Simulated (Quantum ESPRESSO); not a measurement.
**A series of single points on CuRu4**

System: CuRu4 (5 atoms in the cell).
Method: Kohn-Sham DFT of a periodic cell, WC with D2, GBRV 1.5 PBE, no spin polarisation (Quantum ESPRESSO 7.5).

The 7 runs differ only in the geometry, by an even scaling of the cell at fixed fractional positions. The structure was made by swapping elements on the sites of another compound; it need not be a known phase.

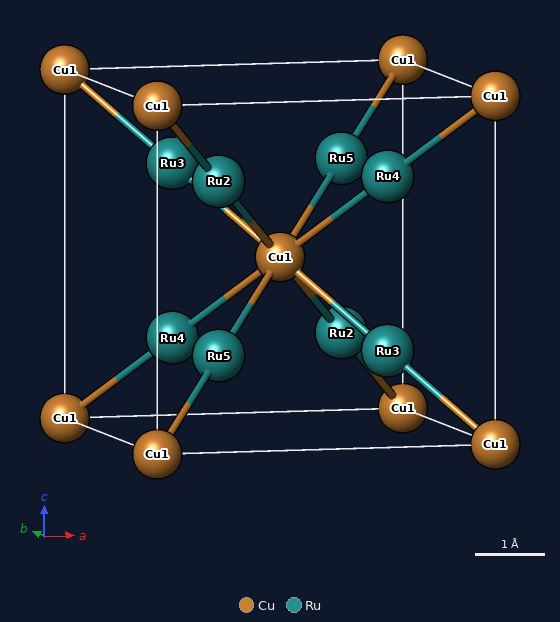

Figure 1. The structure of run 4 (ball-and-stick view of the cell 2 times as large as that of the calculation, set on its symmetry axes, seen slightly off an axis; atoms are numbered from 1 in the order of the input). An atom can appear more than once, as a periodic image.

## Input of run 4
```
&CONTROL
  calculation = 'scf'
  prefix = 'pwscf'
  outdir = './tmp'
  pseudo_dir = './pseudo'
  tprnfor = .true.
  tstress = .true.
  disk_io = 'nowf'
/
&SYSTEM
  ibrav = 0
  nat = 5
  ntyp = 2
  ecutwfc = 45
  ecutrho = 360
  nbnd = 54
  input_dft = 'wc'
  occupations = 'smearing'
  smearing = 'mp'
  degauss = 0.01469973
  vdw_corr = 'grimme-d2'
/
&ELECTRONS
  conv_thr = 1d-09
  electron_maxstep = 120
  mixing_beta = 0.5
/
ATOMIC_SPECIES
Cu    63.5460 cu_pbe_v1.2.uspp.F.UPF
Ru   101.0700 ru_pbe_v1.2.uspp.F.UPF
CELL_PARAMETERS angstrom
  -2.5560481600    2.5560481600    2.5560481600
   2.5560481600   -2.5560481600    2.5560481600
   2.5560481600    2.5560481600   -2.5560481600
ATOMIC_POSITIONS crystal
Cu     0.0000000000    0.0000000000    0.0000000000
Ru     0.0000000000    0.0000000000    0.5000000000
Ru     0.5000000000    0.0000000000    0.0000000000
Ru     0.0000000000    0.5000000000    0.0000000000
Ru     0.5000000000    0.5000000000    0.5000000000
K_POINTS automatic
7 7 7 0 0 0
```

Command:
```bash
OMP_NUM_THREADS=1 pw.x -in pw.in > pw.out
```

Run 3 differs from it as follows:
```diff
-  -2.5560481600    2.5560481600    2.5560481600
-   2.5560481600   -2.5560481600    2.5560481600
-   2.5560481600    2.5560481600   -2.5560481600
+  -2.5388929575    2.5388929575    2.5388929575
+   2.5388929575   -2.5388929575    2.5388929575
+   2.5388929575    2.5388929575   -2.5388929575
```

## Results, with one run withheld

```csv
run,volume per atom (Å³),"free energy per atom, from the lowest run given (meV)",pressure (GPa)
1,12.558,346.64,61.16
2,12.825,253.01,50.71
3,13.093,?,?
4,13.360,113.46,33.07
5,13.627,64.27,25.61
6,13.894,26.85,18.92
7,14.161,0.00,12.89
```

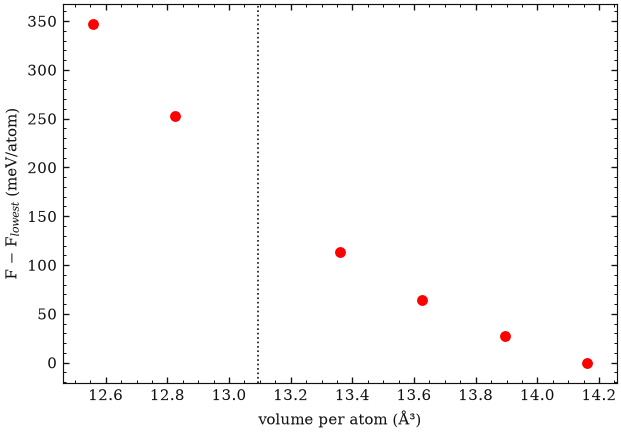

Figure 2. Free energy per atom of the runs given; the dotted line marks run 3.

Estimate the energy of run 3 from the others.

A cubic polynomial in V^(−2/3) (the Birch–Murnaghan form), fitted to the 6 runs given, misses them by at most 0.04 meV per atom. With x = V^(−2/3) − 0.17739 Å⁻², it reads F = 108.36 + 23002 x + 1.0055e+06 x² + 3.2451e+06 x³ (meV per atom). At run 3 it gives 175.71 meV per atom, and the run itself gives 175.87. The slope of the fit gives a pressure −dF/dV of 41.63 GPa there, and the run prints 41.39 GPa. The two needn't agree exactly: the fit is approximate, and the printed stress is taken on a finite basis. The fit has no minimum inside this range.

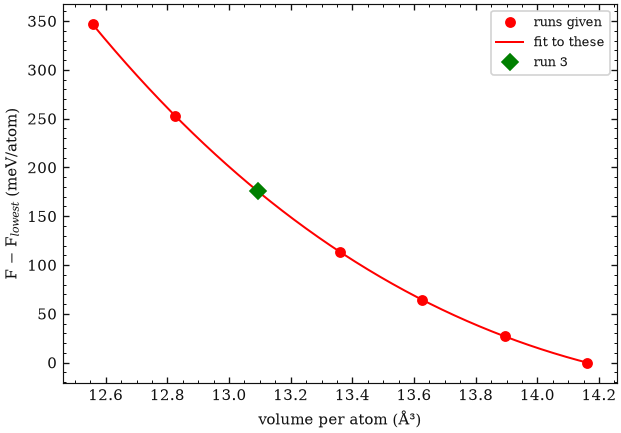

Figure 3. The fit and the withheld run.

## Some lines of the output (run 3)
```
[...]
     total energy              =   -1179.94063058 Ry
     total energy              =   -1179.97237329 Ry
     total energy              =   -1179.97106756 Ry
     total energy              =   -1179.97196317 Ry
     total energy              =   -1179.97203476 Ry
     total energy              =   -1179.97203168 Ry
     total energy              =   -1179.97203429 Ry
     total energy              =   -1179.97203408 Ry
     total energy              =   -1179.97203459 Ry
     the Fermi energy is    22.5730 ev
!    total energy              =   -1179.97203459 Ry
     The total energy is F=E-TS. E is the sum of the following terms:
     Computing stress (Cartesian axis) and pressure
          total   stress  (Ry/bohr**3)                   (kbar)     P=      413.92
```

Notes: Further notes kept with the run: potentials made for another functional; D2 scale of PBE kept for another functional. Notes on the run: negative rho. Points of doubt noted for this run: d2 scale of pbe kept for another functional; potentials made for another functional.

Run times: 7 timed runs behind this (WC+D2 single point; inputs of 5 atoms) needed 59 to 82 s of wall time each (median 68 s), on one thread of Intel Xeon Platinum 8488C (Sapphire Rapids). The hosts were shared, so the times are rough.
